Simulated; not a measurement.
# Mn3InC (Pm-3m): equation of state, part 2 of 2

How stiff is Mn3InC (Pm-3m)? Energies and pressures are computed at volumes on both sides of the relaxed cell and fitted.

DFT LDA, scalar-relativistic, plane waves, PAW. Earlier steps stand in the parts before.

### 4 At 0.960 of the relaxed volume

File input.yaml:

```yaml
crystal:
  lattice:
    - [3.7679696934, 0.0, 0.0]
    - [0.0, 3.7679696934, 0.0]
    - [0.0, 0.0, 3.7679696934]
  atoms:
    - { symbol: Mn, position: [0.5, 0.0, 0.0], spin: 1.26 }
    - { symbol: Mn, position: [0.0, 0.0, 0.5], spin: 1.26 }
    - { symbol: Mn, position: [0.0, 0.5, 0.0], spin: 1.26 }
    - { symbol: In, position: [0.5, 0.5, 0.5] }
    - { symbol: C, position: [0.0, 0.0, 0.0] }
basis:
  ecutwfc: 420
  ecutrho_ratio: 4
kpoints:
  mp_grid: { grid: [10, 10, 10] }
hamiltonian:
  xc: lda
scf:
  occupations: { method: gaussian, width: 0.05 }
output:
  forces: true
  stress: true
  eigenvalues: true
  populations: true
magnetization:
  spin_polarized: true
```

Command:

```console
$ dft run input.yaml --threads 2 --pin off --max-ram 5120MiB --backend cpu --events-out ev --progress --plain --runs-dir out
```

Standard output:

```text
Warning: RAYON_NUM_THREADS=2 ignored (pool sized by the plan → 2); use --threads N
[... 8 set-up lines as earlier in the session ...]
Crystal: 5 atoms, lattice volume = 53.496 Å³
Basis set: ecut = 420 eV, 1021 PW (Γ)
Bands: 40, of which v1, the nominal top of the filled ones, is band 31 counted from 1 (30 counted from 0)
[... 2 set-up lines as earlier in the session ...]
Magnetic group: BNS 221.92 (UNI 1594), of the structure as read, at distance tolerance 3.8e-5 Å
k-points: 56 of 1000
[... 11 set-up lines as earlier in the session ...]
Starting moments: Σ|m| = 3.78 μB on 3 of 5 sites
[... 2 set-up lines as earlier in the session ...]
SCF iter   1: F=—  HF=-17223.044431 eV  |F-HF|=—  |Δ(HF+E_count)|=         —  Δρ=7.54e-2 (↑7.54e-2 ↓5.71e-2)  dr2=9.10e0  dr2_m=3.33e-1  M=2.973 μB ∫|m|=3.116 μB  β_m=0.30  ethr=3.10e-3  ⟨swp⟩=6.0  Hψ=15588  notcnv=0  defer=1
Mixer restart at iter 1: flushing history
preconditioner: auto → Kerker (q_TF=auto, 2.796 Å⁻¹)  [metal: Δε(μ)=0.005 eV  Ē_g=9.645 eV  σ=0.050 eV  W_gap=0.06  n_scr=18 (ndim 8)  ℏωp=31.3 eV  f_vac=0.000  D(μ)=3.93/eV (n_scr^D=32)]
spin=Collinear: Kerker preconditioning applied to the charge; magnetization (m = ρ↑ − ρ↓) channel mixes plain (no charge-response kernel on spin).
SCF iter   2: F=—  HF=-17220.521001 eV  |F-HF|=—  |Δ(HF+E_count)|=    2.52e0  Δρ=3.25e-2 (↑3.25e-2 ↓3.23e-2)  dr2=2.32e0  dr2_m=2.09e-1  M=3.587 μB ∫|m|=3.773 μB  β_m=0.38  ethr=3.10e-3  ⟨swp⟩=3.1  Hψ=8521  notcnv=0  defer=291
SCF iter   3: F=—  HF=-17222.221196 eV  |F-HF|=—  |Δ(HF+E_count)|=    1.70e0  Δρ=2.84e-2 (↑2.84e-2 ↓1.42e-2)  dr2=8.65e-1  dr2_m=1.35e-1  M=3.843 μB ∫|m|=4.071 μB  β_m=0.69  ethr=3.10e-3  ⟨swp⟩=2.3  Hψ=6108  notcnv=0  defer=282
SCF iter   4: F=—  HF=-17223.958235 eV  |F-HF|=—  |Δ(HF+E_count)|=    1.74e0  Δρ=1.93e-2 (↑1.93e-2 ↓6.96e-3)  dr2=4.42e-1  dr2_m=3.36e-2  M=3.884 μB ∫|m|=4.150 μB  β_m=0.84  ethr=1.40e-3  ⟨swp⟩=2.7  Hψ=6477  notcnv=0  defer=285
SCF iter   5: F=—  HF=-17224.054936 eV  |F-HF|=—  |Δ(HF+E_count)|=   9.67e-2  Δρ=1.33e-2 (↑1.33e-2 ↓6.13e-3)  dr2=1.41e-1  dr2_m=7.51e-3  M=3.689 μB ∫|m|=3.964 μB  β_m=0.88  ethr=7.14e-4  ⟨swp⟩=3.3  Hψ=8570  notcnv=0  defer=279
SCF iter   6: F=—  HF=-17224.055986 eV  |F-HF|=—  |Δ(HF+E_count)|=         —  Δρ=7.60e-3 (↑7.60e-3 ↓3.26e-3)  dr2=4.74e-2  dr2_m=2.71e-3  M=3.743 μB ∫|m|=4.020 μB  β_m=0.88  ethr=2.27e-4  ⟨swp⟩=2.0  Hψ=5433  notcnv=0  defer=280
Mixer restart at iter 6: flushing history
SCF iter   7: F=—  HF=-17224.064170 eV  |F-HF|=—  |Δ(HF+E_count)|=   8.18e-3  Δρ=7.99e-3 (↑7.99e-3 ↓1.84e-3)  dr2=2.61e-2  dr2_m=6.22e-3  M=3.852 μB ∫|m|=4.134 μB  β_m=0.66  ethr=7.64e-5  ⟨swp⟩=2.9  Hψ=8958  notcnv=0  defer=280
SCF iter   8: F=—  HF=-17224.052420 eV  |F-HF|=—  |Δ(HF+E_count)|=   1.17e-2  Δρ=2.28e-3 (↑2.28e-3 ↓5.92e-4)  dr2=1.73e-3  dr2_m=5.78e-4  M=3.814 μB ∫|m|=4.093 μB  β_m=0.83  ethr=4.21e-5  ⟨swp⟩=2.3  Hψ=7287  notcnv=0  defer=286
SCF iter   9: F=—  HF=-17224.051714 eV  |F-HF|=—  |Δ(HF+E_count)|=   7.06e-4  Δρ=1.07e-3 (↑1.07e-3 ↓2.34e-4)  dr2=4.74e-4  dr2_m=1.19e-4  M=3.810 μB ∫|m|=4.090 μB  β_m=0.92  ethr=2.79e-6  ⟨swp⟩=2.1  Hψ=6663  notcnv=0  defer=286
SCF iter  10: F=—  HF=-17224.051608 eV  |F-HF|=—  |Δ(HF+E_count)|=   1.06e-4  Δρ=2.10e-4 (↑2.10e-4 ↓4.27e-5)  dr2=1.30e-5  dr2_m=6.53e-6  M=3.807 μB ∫|m|=4.087 μB  β_m=0.96  ethr=7.64e-7  ⟨swp⟩=2.2  Hψ=6073  notcnv=0  defer=286
SCF iter  11: F=—  HF=-17224.051602 eV  |F-HF|=—  |Δ(HF+E_count)|=   5.97e-6  Δρ=7.74e-6 (↑7.11e-6 ↓7.74e-6)  dr2=4.10e-8  dr2_m=1.43e-8  M=3.806 μB ∫|m|=4.087 μB  β_m=0.91  ethr=2.09e-8  ⟨swp⟩=2.4  Hψ=7484  notcnv=0  defer=286
SCF iter  12: F=-17224.051602 eV  HF=-17224.051602 eV  |F-HF|=1.72e-9  |Δ(HF+E_count)|=   1.41e-8  Δρ=1.85e-6 (↑1.67e-6 ↓1.85e-6)  dr2=2.47e-9  dr2_m=1.56e-10  M=3.806 μB ∫|m|=4.087 μB  ethr=6.62e-11  ⟨swp⟩=9.1  Hψ=20146  notcnv=0
SCF 1 converged in 12 iterations: F = -17224.051602 eV  dr2 = 2.47e-9
SCF converged after 12 iterations
Magnetization: 3.8061 μB (32.9030 up, 29.0970 down)
Absolute magnetization: 4.0876 μB (∫|ρ↑−ρ↓|, with the PAW one-centre terms)
Spin contamination: 0.0300 ħ² per cell (⟨S²⟩ above its minimum at these occupations)
Per-site moments (μB) at R_I (Å): [(1.1063342287139573, 0.77714374926375), (1.106334228713957, 0.77714374926375), (1.1063342287139568, 0.77714374926375), (-0.017759899720895662, 1.0990472301222713), (-0.07733389755804133, 0.77714374926375)]
Free energy (F): -17224.051602 eV
Harris-Foulkes:  -17224.051602 eV  (|F-HF|=1.72e-9)
Internal energy: -17224.046385 eV  (E = F + TS)
E sigma→0 (E₀):  -17224.048994 eV
Entropy (-TS):   -0.005217 eV (-1.043 meV/atom)
Fermi energy:    18.790243 eV
--- Per-component energies (eV) ---
  E_band       = -404.171981
  E_kinetic    = 1276.872298
  E_local      = -5995.577468  (includes V_loc(G=0)·N_el)
  E_nonlocal   = 1129.768296
  E_hartree    = 2499.887045
  E_xc         = -612.017954
  E_vxc        = -612.026912  (∫ρ·V_xc dr)
  E_paw        = -7831.674660  (= ΣΔE_a)
  E_vpaw       = -1202.984102  (= ΣTr[D̂ρ^β])
  E_aug_tail   = 0.000001  (compensation charges beyond the density's cutoff)
  E_ewald      = -7692.803171
  E_core_change = 1.499228  (= ΣΔE_core)
  E_smearing   = -0.005217  (= −TS)
  E_closure    = 0.000000  (closes the sum)
  Σ components = -17224.051602   (vs F -17224.051602, Δ=0.00e0)
--- Forces (eV/Å), atoms counted from 1 ---
  atom   1  Mn     0.00000000    -0.00000000     0.00000000
  atom   2  Mn     0.00000000    -0.00000000     0.00000000
  atom   3  Mn     0.00000000     0.00000000     0.00000000
  atom   4  In     0.00000000    -0.00000000     0.00000000
  atom   5  C     -0.00000000    -0.00000000     0.00000000
  max |Σ_I F_I| component: 1.02e-28 eV/Å
--- Stress (GPa, compression-positive) ---
       10.810005       0.000000      -0.000000
        0.000000      10.810005       0.000000
        0.000000       0.000000      10.810005
  P = ⅓ Tr σ = 10.8100 GPa (108.100 kbar)
--- Band table (eV; the first three rows and the last of 112) ---
  k-point 0 ↑: bands = ["-60.2349", "-60.1630", "-60.1630", "-29.5343", "-29.5343", "-29.5343", "-29.2816", "-29.2816", "-29.2816", "-29.2307", "-29.2307", "-29.2307", "4.4142", "4.4142", "4.5210", "4.5210", "4.5210", "5.0908", "10.0388", "15.4803", "15.4803", "15.4803", "15.6490", "15.6490", "15.6490", "15.9296", "15.9296", "18.0252", "18.0252", "18.0252", "18.2781", "18.2781", "19.4601", "19.5819", "19.5819", "19.5819", "22.5110", "22.5110", "22.5110", "23.3847"]
  k-point 1 ↑: bands = ["-60.2333", "-60.1645", "-60.1629", "-29.5308", "-29.5308", "-29.5282", "-29.2828", "-29.2828", "-29.2820", "-29.2376", "-29.2331", "-29.2331", "4.4196", "4.4323", "4.5227", "4.5233", "4.5233", "5.1746", "10.1037", "15.1189", "15.3103", "15.3103", "15.4937", "15.7354", "15.7354", "15.9892", "15.9990", "17.9962", "18.0167", "18.0167", "18.2448", "18.2752", "19.3986", "19.5820", "19.6377", "19.6377", "22.3183", "22.6755", "22.6755", "23.6176"]
  k-point 2 ↑: bands = ["-60.2288", "-60.1690", "-60.1629", "-29.5213", "-29.5213", "-29.5107", "-29.2866", "-29.2866", "-29.2830", "-29.2571", "-29.2391", "-29.2391", "4.4338", "4.4794", "4.5272", "4.5294", "4.5294", "5.4117", "10.2723", "14.2334", "15.0629", "15.0629", "15.5303", "15.7554", "15.7628", "15.7628", "16.1989", "17.9191", "17.9951", "17.9956", "17.9956", "18.2644", "19.2208", "19.5825", "19.8078", "19.8078", "22.3195", "23.0990", "23.0990", "23.8079"]
  k-point 55 ↓: bands = ["-58.8357", "-58.8357", "-58.8357", "-28.6726", "-28.2336", "-28.2336", "-27.9957", "-27.9957", "-27.9957", "-27.7505", "-27.7505", "-27.7505", "4.4288", "4.4288", "4.4288", "4.7082", "4.7082", "8.5176", "12.0340", "12.0340", "12.0340", "12.6395", "16.6997", "16.6997", "16.6997", "18.0542", "18.0542", "18.0542", "18.1598", "18.1598", "18.1598", "19.9020", "19.9020", "20.5092", "20.5092", "20.5092", "22.9983", "23.0553", "23.0553", "23.0553"]
--- Löwdin populations: 5 sites ---
  site symbol       q [e]    m [muB]
     0     Mn     14.4913     1.3462
     1     Mn     14.4913     1.3462
     2     Mn     14.4913     1.3462
     3     In     13.5620    -0.1116
     4      C      4.6600    -0.1249
  spilling = 0.004903 (of n_electrons = 62.000000)
```

Run time: 13 s. Hardware: 2 threads of Intel Xeon Platinum 8259CL at 2.50GHz (Skylake/Cascade Lake), shared host; peak memory 0.57 GiB.

Read off: volume 10.699 Å³/atom, pressure 10.81 GPa, a metal on this mesh, moments in the atoms' spheres Mn 1.11; C -0.08 μB.

### 5 Volume × 1.040

File input.yaml:

```yaml
crystal:
  lattice:
    - [3.8698556867, 0.0, 0.0]
    - [0.0, 3.8698556867, 0.0]
    - [0.0, 0.0, 3.8698556867]
  atoms:
    - { symbol: Mn, position: [0.5, 0.0, 0.0], spin: 1.32 }
    - { symbol: Mn, position: [0.0, 0.0, 0.5], spin: 1.32 }
    - { symbol: Mn, position: [0.0, 0.5, 0.0], spin: 1.32 }
    - { symbol: In, position: [0.5, 0.5, 0.5] }
    - { symbol: C, position: [0.0, 0.0, 0.0] }
basis:
  ecutwfc: 420
  ecutrho_ratio: 4
kpoints:
  mp_grid: { grid: [10, 10, 10] }
hamiltonian:
  xc: lda
scf:
  occupations: { method: gaussian, width: 0.05 }
output:
  forces: true
  stress: true
  eigenvalues: true
  populations: true
magnetization:
  spin_polarized: true
```

Command:

```console
$ dft run input.yaml --threads 2 --pin off --max-ram 5120MiB --backend cpu --events-out ev --progress --plain --runs-dir out
```

Standard output:

```text
Warning: RAYON_NUM_THREADS=2 ignored (pool sized by the plan → 2); use --threads N
[... 8 set-up lines as earlier in the session ...]
Crystal: 5 atoms, lattice volume = 57.954 Å³
Basis set: ecut = 420 eV, 1141 PW (Γ)
Bands: 40, of which v1, the nominal top of the filled ones, is band 31 counted from 1 (30 counted from 0)
[... 1 set-up line as earlier in the session ...]
Space group: Pm-3m (ITA 221), of the structure as read, at distance tolerance 3.9e-5 Å
Magnetic group: BNS 221.92 (UNI 1594), of the structure as read, at distance tolerance 3.9e-5 Å
k-points: 56 of 1000
[... 11 set-up lines as earlier in the session ...]
Starting moments: Σ|m| = 3.96 μB on 3 of 5 sites
[... 2 set-up lines as earlier in the session ...]
SCF iter   1: F=—  HF=-17223.268401 eV  |F-HF|=—  |Δ(HF+E_count)|=         —  Δρ=5.95e-2 (↑5.95e-2 ↓5.25e-2)  dr2=7.06e0  dr2_m=2.91e-1  M=3.476 μB ∫|m|=3.657 μB  β_m=0.30  ethr=3.10e-3  ⟨swp⟩=5.7  Hψ=15024  notcnv=0  defer=1
Mixer restart at iter 1: flushing history
preconditioner: auto → Kerker (q_TF=auto, 2.759 Å⁻¹)  [metal: Δε(μ)=0.011 eV  Ē_g=9.085 eV  σ=0.050 eV  W_gap=0.12  n_scr=18 (ndim 8)  ℏωp=30.1 eV  f_vac=0.000  D(μ)=3.72/eV (n_scr^D=32)]
spin=Collinear: Kerker preconditioning applied to the charge; magnetization (m = ρ↑ − ρ↓) channel mixes plain (no charge-response kernel on spin).
SCF iter   2: F=—  HF=-17221.281334 eV  |F-HF|=—  |Δ(HF+E_count)|=    1.99e0  Δρ=3.15e-2 (↑3.15e-2 ↓3.00e-2)  dr2=1.83e0  dr2_m=2.74e-1  M=3.989 μB ∫|m|=4.229 μB  β_m=0.39  ethr=3.10e-3  ⟨swp⟩=2.9  Hψ=7614  notcnv=0  defer=286
SCF iter   3: F=—  HF=-17222.668090 eV  |F-HF|=—  |Δ(HF+E_count)|=    1.39e0  Δρ=2.57e-2 (↑2.57e-2 ↓1.27e-2)  dr2=7.34e-1  dr2_m=1.24e-1  M=4.131 μB ∫|m|=4.429 μB  β_m=0.67  ethr=2.96e-3  ⟨swp⟩=2.2  Hψ=6063  notcnv=0  defer=275
SCF iter   4: F=—  HF=-17223.989222 eV  |F-HF|=—  |Δ(HF+E_count)|=    1.32e0  Δρ=1.96e-2 (↑1.96e-2 ↓5.87e-3)  dr2=3.89e-1  dr2_m=5.19e-2  M=4.228 μB ∫|m|=4.574 μB  β_m=0.83  ethr=1.18e-3  ⟨swp⟩=2.5  Hψ=6510  notcnv=0  defer=270
SCF iter   5: F=—  HF=-17224.044127 eV  |F-HF|=—  |Δ(HF+E_count)|=   5.49e-2  Δρ=9.70e-3 (↑9.70e-3 ↓3.96e-3)  dr2=7.72e-2  dr2_m=5.56e-3  M=4.094 μB ∫|m|=4.460 μB  β_m=0.91  ethr=6.27e-4  ⟨swp⟩=3.0  Hψ=7727  notcnv=0  defer=273
SCF iter   6: F=—  HF=-17224.059767 eV  |F-HF|=—  |Δ(HF+E_count)|=         —  Δρ=5.54e-3 (↑5.54e-3 ↓1.86e-3)  dr2=2.33e-2  dr2_m=2.21e-3  M=4.114 μB ∫|m|=4.482 μB  β_m=0.91  ethr=1.25e-4  ⟨swp⟩=2.0  Hψ=5776  notcnv=0  defer=276
Mixer restart at iter 6: flushing history
SCF iter   7: F=—  HF=-17224.067245 eV  |F-HF|=—  |Δ(HF+E_count)|=   7.48e-3  Δρ=6.10e-3 (↑6.10e-3 ↓1.32e-3)  dr2=1.64e-2  dr2_m=4.05e-3  M=4.198 μB ∫|m|=4.573 μB  β_m=0.68  ethr=3.77e-5  ⟨swp⟩=2.6  Hψ=8639  notcnv=0  defer=276
SCF iter   8: F=—  HF=-17224.060230 eV  |F-HF|=—  |Δ(HF+E_count)|=   7.02e-3  Δρ=1.17e-3 (↑1.17e-3 ↓3.59e-4)  dr2=5.17e-4  dr2_m=1.56e-4  M=4.160 μB ∫|m|=4.531 μB  β_m=0.84  ethr=2.65e-5  ⟨swp⟩=2.4  Hψ=7366  notcnv=0  defer=276
SCF iter   9: F=—  HF=-17224.059949 eV  |F-HF|=—  |Δ(HF+E_count)|=   2.80e-4  Δρ=5.57e-4 (↑5.57e-4 ↓1.31e-4)  dr2=1.40e-4  dr2_m=3.52e-5  M=4.157 μB ∫|m|=4.529 μB  β_m=0.92  ethr=8.34e-7  ⟨swp⟩=2.1  Hψ=6390  notcnv=0  defer=276
SCF iter  10: F=—  HF=-17224.059932 eV  |F-HF|=—  |Δ(HF+E_count)|=   1.75e-5  Δρ=1.58e-4 (↑1.58e-4 ↓3.13e-5)  dr2=9.74e-6  dr2_m=3.53e-6  M=4.156 μB ∫|m|=4.527 μB  β_m=0.96  ethr=2.26e-7  ⟨swp⟩=2.2  Hψ=6054  notcnv=0  defer=276
SCF iter  11: F=—  HF=-17224.059929 eV  |F-HF|=—  |Δ(HF+E_count)|=   2.89e-6  Δρ=1.80e-5 (↑1.80e-5 ↓1.06e-5)  dr2=8.93e-8  dr2_m=9.29e-8  M=4.155 μB ∫|m|=4.526 μB  β_m=0.98  ethr=1.57e-8  ⟨swp⟩=2.3  Hψ=6630  notcnv=0  defer=276
SCF iter  12: F=-17224.059929 eV  HF=-17224.059929 eV  |F-HF|=5.84e-9  |Δ(HF+E_count)|=   3.97e-8  Δρ=2.66e-6 (↑2.66e-6 ↓1.36e-6)  dr2=6.28e-9  dr2_m=3.92e-10  M=4.155 μB ∫|m|=4.526 μB  ethr=1.44e-10  ⟨swp⟩=8.8  Hψ=19357  notcnv=0
SCF 1 converged in 12 iterations: F = -17224.059929 eV  dr2 = 6.28e-9
SCF converged after 12 iterations
Magnetization: 4.1550 μB (33.0775 up, 28.9225 down)
Absolute magnetization: 4.5270 μB (∫|ρ↑−ρ↓|, with the PAW one-centre terms)
Spin contamination: 0.0431 ħ² per cell (⟨S²⟩ above its minimum at these occupations)
Per-site moments (μB) at R_I (Å): [(1.238263014605778, 0.798157735381875), (1.2382630146057778, 0.798157735381875), (1.2382630146057783, 0.798157735381875), (-0.03432831715836262, 1.1287654942900436), (-0.09788316960771976, 0.798157735381875)]
Free energy (F): -17224.059929 eV
Harris-Foulkes:  -17224.059929 eV  (|F-HF|=5.84e-9)
Internal energy: -17224.055227 eV  (E = F + TS)
E sigma→0 (E₀):  -17224.057578 eV
Entropy (-TS):   -0.004702 eV (-0.940 meV/atom)
Fermi energy:    17.107102 eV
--- Per-component energies (eV) ---
  E_band       = -502.685683
  E_kinetic    = 1265.013151
  E_local      = -6294.501025  (includes V_loc(G=0)·N_el)
  E_nonlocal   = 1130.304387
  E_hartree    = 2603.306037
  E_xc         = -607.147124
  E_vxc        = -605.705922  (∫ρ·V_xc dr)
  E_paw        = -7832.263696  (= ΣΔE_a)
  E_vpaw       = -1204.402664  (= ΣTr[D̂ρ^β])
  E_aug_tail   = 0.000003  (compensation charges beyond the density's cutoff)
  E_ewald      = -7490.266188
  E_core_change = 1.499228  (= ΣΔE_core)
  E_smearing   = -0.004702  (= −TS)
  E_closure    = -0.000000  (closes the sum)
  Σ components = -17224.059929   (vs F -17224.059929, Δ=0.00e0)
--- Forces (eV/Å), atoms counted from 1 ---
  atom   1  Mn     0.00000000    -0.00000000     0.00000000
  atom   2  Mn     0.00000000    -0.00000000     0.00000000
  atom   3  Mn     0.00000000     0.00000000    -0.00000000
  atom   4  In     0.00000000    -0.00000000    -0.00000000
  atom   5  C     -0.00000000    -0.00000000     0.00000000
  max |Σ_I F_I| component: 9.48e-29 eV/Å
--- Stress (GPa, compression-positive) ---
       -8.771415       0.000000       0.000000
       -0.000000      -8.771415      -0.000000
        0.000000      -0.000000      -8.771415
  P = ⅓ Tr σ = -8.7714 GPa (-87.714 kbar)
--- Band table (eV; the first three rows and the last of 112) ---
  k-point 0 ↑: bands = ["-61.9869", "-61.9368", "-61.9368", "-31.2340", "-31.2340", "-31.2340", "-31.0459", "-31.0459", "-31.0459", "-31.0069", "-31.0069", "-31.0069", "2.8572", "2.8572", "2.9363", "2.9363", "2.9363", "3.9044", "8.8032", "14.0213", "14.0213", "14.0213", "14.0559", "14.0559", "14.0559", "14.3802", "14.3802", "16.2534", "16.2534", "16.2534", "16.4945", "16.4945", "17.5424", "17.6575", "17.6575", "17.6575", "20.5691", "20.5691", "20.5691", "20.9370"]
  k-point 1 ↑: bands = ["-61.9858", "-61.9379", "-61.9368", "-31.2314", "-31.2314", "-31.2294", "-31.0467", "-31.0467", "-31.0461", "-31.0120", "-31.0087", "-31.0087", "2.8610", "2.8711", "2.9374", "2.9374", "2.9374", "3.9800", "8.8589", "13.5677", "13.8060", "13.8060", "14.0353", "14.1975", "14.1975", "14.4359", "14.4446", "16.2274", "16.2503", "16.2503", "16.4726", "16.4924", "17.4893", "17.6576", "17.7098", "17.7098", "20.2798", "20.7119", "20.7119", "21.2243"]
  k-point 2 ↑: bands = ["-61.9827", "-61.9410", "-61.9368", "-31.2243", "-31.2243", "-31.2163", "-31.0494", "-31.0494", "-31.0468", "-31.0264", "-31.0132", "-31.0132", "2.8709", "2.9073", "2.9404", "2.9404", "2.9406", "4.1928", "8.9991", "12.7511", "13.5630", "13.5630", "14.0737", "14.2338", "14.2461", "14.2461", "14.6294", "16.1581", "16.2415", "16.2415", "16.2562", "16.4844", "17.3352", "17.6580", "17.8698", "17.8698", "20.2069", "21.0803", "21.0803", "21.4061"]
  k-point 55 ↓: bands = ["-60.4631", "-60.4631", "-60.4631", "-30.2028", "-29.8747", "-29.8747", "-29.5786", "-29.5786", "-29.5786", "-29.3940", "-29.3940", "-29.3940", "2.8560", "2.8560", "2.8560", "3.0748", "3.0748", "6.8658", "10.7982", "10.7982", "10.7982", "11.2919", "15.1258", "15.1258", "15.1258", "16.5473", "16.5473", "16.5473", "16.5605", "16.5605", "16.5605", "18.2053", "18.2053", "18.7358", "18.7358", "18.7358", "20.8088", "20.9421", "20.9421", "20.9421"]
--- Löwdin populations: 5 sites ---
  site symbol       q [e]    m [muB]
     0     Mn     14.4540     1.4872
     1     Mn     14.4540     1.4872
     2     Mn     14.4540     1.4872
     3     In     13.6155    -0.1492
     4      C      4.7116    -0.1564
  spilling = 0.005012 (of n_electrons = 62.000000)
```

It took 15 s on 2 threads of Intel Xeon Platinum 8259CL at 2.50GHz (Skylake/Cascade Lake), shared host; peak memory 0.58 GiB.

This gives: volume 11.591 Å³/atom, pressure -8.77 GPa, metallic, moments in the atoms' spheres Mn 1.24; C -0.10 μB.

### 6 Energy and pressure against volume

Energies have the smearing extrapolated to zero and count from the lowest point.

```
volume (Å³/atom)  energy (meV/atom)  pressure (GPa)  gap (eV)  moment of atom 1 (μB)
          10.699              14.63           10.81     metal                   1.11
          10.922               3.51            5.13     metal                   1.15
          11.145               0.00           -0.06     metal                   1.17
          11.368               3.42           -4.71     metal                   1.20
          11.591              12.91           -8.77     metal                   1.24
```

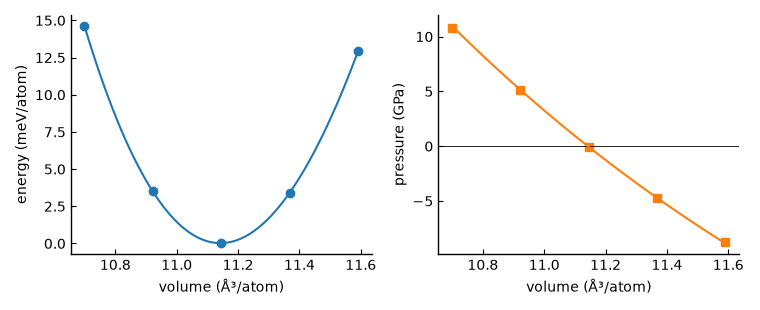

Energy and pressure against volume; lines are the Birch–Murnaghan fit to the energies.

### 7 Summary of results

What follows sums up all 2 parts.

| quantity | value |
| --- | --- |
| V0 | 11.142 Å³/atom |
| B0 | 246 GPa |
| B0′ | 4.6 |
| scatter of the fit | 0.015 meV/atom |

**Reading.** The fitted minimum lies at 11.14 Å³/atom, and the bulk modulus is 246 GPa, a stiff solid. One per cent of compression takes about 2.5 GPa. The moment on atom 1 grows from 1.11 to 1.24 μB on expansion. These are values at 0 K without zero-point motion.
